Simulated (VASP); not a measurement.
# Atomic motion in the optical modes of TaP

TaP, tetragonal, space group I4₁md (No. 109). Drawn are three of the zone-centre modes. The arrows give direction and relative size of each atom's displacement. Modes computed with PBEsol in VASP, at the computed lattice constants.

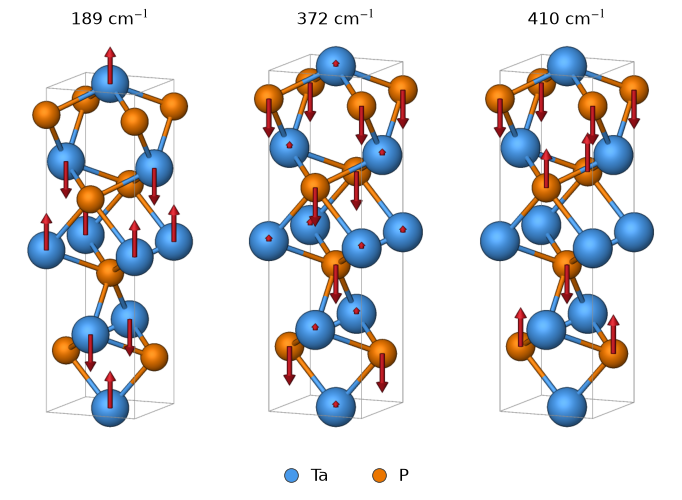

The mode at 189 cm⁻¹: Ta has 100 % of the kinetic energy. The mode at 372 cm⁻¹: P has 85 % of the kinetic energy. The mode at 410 cm⁻¹: only P atoms move.

Cost of the run (VASP, DFPT phonons, PBEsol, TaP, 4 atoms, k-mesh 14×14×14, cutoff 450 eV): 32 min of wall time on 8 MPI ranks of Intel Xeon Platinum 8488C (Sapphire Rapids), shared host.
